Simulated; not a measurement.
# Optical spectrum of NiS2 (model structure), level by level, part 2 of 2

Settings are changed, step by step, from a base run on NiS2 (model structure). The structure is a model built here, which may or may not match a known phase.

DFT, PBE+U, plane-wave PAW, default files, scalar-relativistic, independent-particle optical response without local fields.

So far. Step 5 (Scissors of 0.8 eV): The static polarisability goes from 13.7 to 9.07 Å, the least direct gap goes from 0.867 to 1.67 eV, the onset goes from 0.867 to 1.67 eV and the strongest peak goes from 1.33 to 2.12 eV, at about the same cost. Step 7 (Functional r2SCAN): The static polarisability goes from 13.7 to 11.2 Å, the least direct gap goes from 0.867 to 1.00 eV, the onset goes from 0.867 to 1.00 eV and the strongest peak goes from 1.33 to 1.52 eV, at 2.0 times the base run's time.

## (8) Spin-orbit coupling

Does spin-orbit coupling matter here? It needs spinor wave functions, so it costs several times more.

This step: DFT, PBE+U, plane-wave PAW, default files, with spin-orbit coupling, independent-particle optical response without local fields.

input.yaml

```yaml
crystal:
  lattice:
    - [3.3454592692, 0.0, 0.0]
    - [1.6727296346, 2.8972527144, 0.0]
    - [0.0, 0.0, 17.36]
  atoms:
    - { symbol: Ni, position: [0.3333333333, 0.3333333333, 0.5] }
    - { symbol: S, position: [0.0, 0.0, 0.567850347] }
    - { symbol: S, position: [0.6666666667, 0.6666666667, 0.432149653] }
kpoints:
  mp_grid: { grid: [9, 9, 1] }
scf:
  occupations: { method: gaussian, width: 0.02 }
hamiltonian:
  xc: pbe
  pseudopotentials: { kind: paw_fr }
  hubbard: [{ species: Ni, l: d, u_eff: 6.2 }]
magnetization:
  noncollinear: true
  spin_orbit: true
output:
  optics:
    e_range: [0, 15]
    de: 0.05
    sigma: 0.1
    nscf_kmesh: { grid: [18, 18, 1] }
    bands: { spectra_wanted_up_to: 15 }
```

On the command line:

```
$ dft run input.yaml --threads 4 --pin off --max-ram 8192MiB --backend cpu --events-out ev --progress --plain --runs-dir out
```

Numbers of over 12 decimals in the logs are rounded to 6 here.

Output:

```text
[...]
Crystal: 3 atoms, lattice volume = 168.264 Å³
Basis set: ecut = 420 eV, 3347 PW (Γ)
Bands: 38, of which v1, the nominal top of the filled ones, is band 30 counted from 1 (29 counted from 0)
[...]
k-points: 12 of 81
[...]
SCF 1 converged in 16 iterations: F = -7641.865498 eV  dr2 = 4.61e-13
[...]
SCF converged after 16 iterations
Magnetization: |M| = 0.0000 μB,  M = (+0.0000, +0.0000, +0.0000) μB
[...]
Free energy (F): -7641.865498 eV
[...]
Fermi energy:    -1.258196 eV
[...]
(head of the table of spectra)
# eps_inf(xx yy zz) = 10.883046 10.883046 3.765784
# eps_inf_bands = all
# eps_inf_summed_bands(xx yy zz) = 10.857790 10.857790 3.739181
# eps_inf_completed(xx yy zz) = 10.883046 10.883046 3.765784
# k_sum = mesh_cells
# eps2_relative_error = 0.0012
# eps_inf_relative_error = 0.0037
# f_sum_n_eff(xx yy zz) = 14.358420 14.358420 14.166283 of n_electrons = 30.000000
# f_sum_n_eff_momentum_only(xx yy zz) = 15.624201 15.624201 15.482505
# n_bands = 99
# n_bands_set_by = photon_energy
# valid_up_to_ev = 21.318463
# evaluated_top_ev = 126.900000
# all_electron_strengths = true
# band_completion = completed
# lanczos_steps = 9
# wanted_up_to_ev = 15.000000
# change_inside_cells = 0.0005 (estimated)
```

The job ended after 1.8 min (4 threads of Intel Xeon Platinum 8488C (Sapphire Rapids), shared host; peak memory 2.1 GiB; 6.5 min of CPU time).

This step gave:

* static polarisability along x: 13.65 Å
* onset (0.5 % absorbance, or the direct gap if higher): 0.8647 eV
* strongest absorbance peak: 1.332 eV
* peak absorbance: 17.70 %
* least direct gap on the mesh: 0.8647 eV
* bands summed: 99
* spectra valid up to: 21.32 eV
* electrons in the f-sum: 14.36

The absorbance of the free sheet has structure finer than the step of the table below, so its rows give means over 1 eV, whole bins alone (the curve runs from 0 to 15 eV). Peaks (eV: height): base run 1.4: 17.7, 2.8: 10.8, 5.2: 5.91, 7.7: 12.7, 8.3: 11.8, 12.0: 14.0; spin-orbit coupling 1.4: 17.7, 2.7: 10.7, 5.2: 5.86, 7.7: 12.6, 8.3: 11.7, 12.0: 13.9.

The runs together. The absorbance of the free sheet by photon energy; means over each step:

| photon energy (eV) | base run (%) | spin-orbit coupling (%) |
| --- | --- | --- |
| 1 | 8.84 | 8.84 |
| 2 | 10.6 | 10.5 |
| 3 | 8.96 | 8.96 |
| 4 | 4.16 | 4.17 |
| 5 | 4.79 | 4.79 |
| 6 | 3.82 | 3.80 |
| 7 | 3.45 | 3.49 |
| 8 | 10.3 | 10.3 |
| 9 | 10.0 | 10.0 |
| 10 | 9.35 | 9.36 |
| 11 | 9.86 | 9.91 |
| 12 | 12.0 | 12.0 |
| 13 | 9.45 | 9.42 |
| 14 | 7.34 | 7.35 |

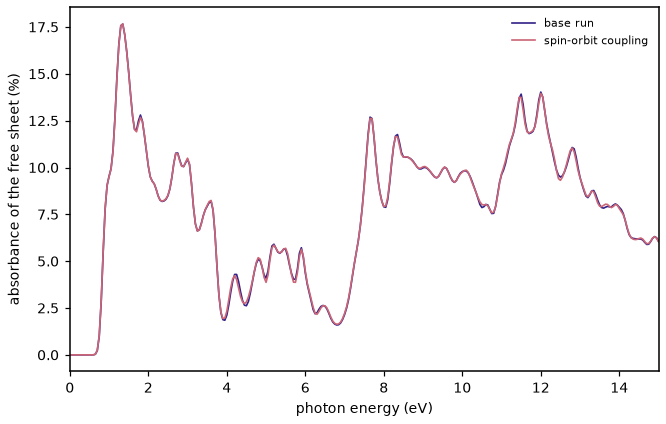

Absorbance of the free sheet against photon energy.

The static polarisability stays at 13.7 Å, the least direct gap goes from 0.867 to 0.865 eV, the onset goes from 0.867 to 0.865 eV and the strongest peak stays at 1.33 eV, at 7.2 times the base run's time.

## (9) Cost and result

Missteps, static runs and runs along another axis are left out of this table.

Times are for 4 threads of Intel Xeon Platinum 8488C (Sapphire Rapids), shared host. The series side by side:

| no. | run | static polarisability along x (Å) | onset (0.5 % absorbance, or the direct gap if higher) (eV) | strongest absorbance peak (eV) | time | memory (GiB) |
| --- | --- | --- | --- | --- | --- | --- |
| 1 | spectrum | 13.65 | 0.8667 | 1.331 | 15 s | 1.0 |
| 2 | functional PBEsol | 14.38 | 0.8393 | 1.296 | 14 s | 1.0 |
| 3 | scissors of 0.8 eV | 9.067 | 1.667 | 2.119 | 14 s | 1.0 |
| 4 | functional r2SCAN | 11.22 | 1.002 | 1.517 | 29 s | 1.4 |
| 5 | spin-orbit coupling | 13.65 | 0.8647 | 1.332 | 1.8 min | 2.1 |

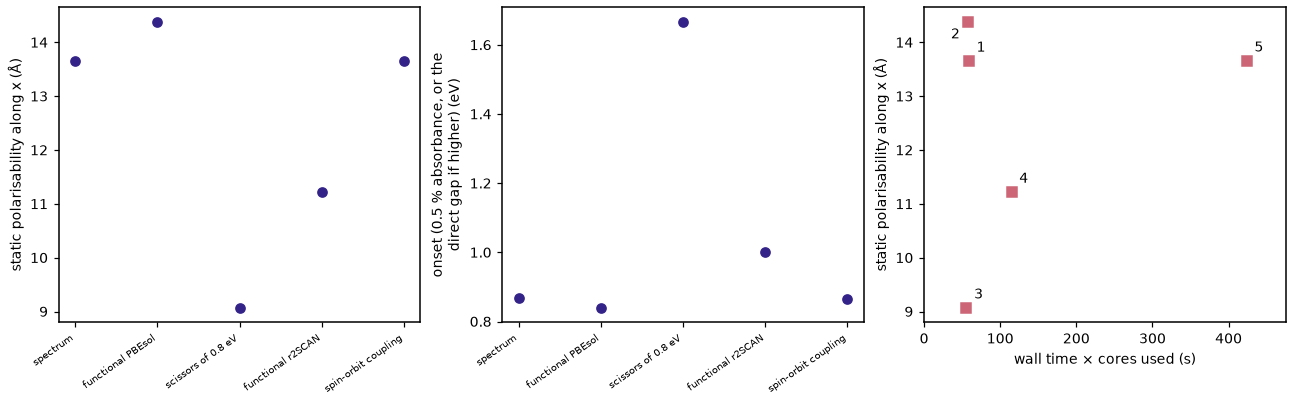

The series as plots; the last panel sets the first result against cost, with the runs numbered as in the table.

## (10) Summary of results

```
static polarisability along x                         : 13.7 Å
onset (0.5 % absorbance, or the direct gap if higher) : 0.867 eV
strongest absorbance peak                             : 1.33 eV
peak absorbance                                       : 17.7 %
```

**Reading.** The static polarisability, missteps apart, moves most in “scissors of 0.8 eV” (-34 %), “functional r2SCAN” (-18 %) and “functional PBEsol” (+5 %). It changes by under 1 % in “spin-orbit coupling”. Lines 0.1 eV wide carry a tail of absorption under the direct gap, past the threshold already at 0.72 eV. Across the runs of step 9 the static polarisability along x runs from 9.07 Å (scissors of 0.8 eV) to 14.4 Å (functional PBEsol), while the wall time spans a factor of 7.6. Excitons and phonon-assisted transitions are missing, and so are local fields. In the base run ε includes the program's bounded estimate of what the bands above those summed add. The run has no spin polarisation. A start with parallel moments lost them; other magnetic orders weren't tried. In the base run the cell is 17.4 Å high, and the in-plane polarisability is (ε − 1) times that height over 4π; a run in another cell uses its own height.

[Logs are printed without paths, hosts, clocks, repeated set-up lines and the standing remarks that a program may print on its own settings, such as how far it seeks lower states.]

[Hosts, paths, dates, database ids (printed as entryN), source tags and the programs' standing remarks are cut or masked in the printed files.]
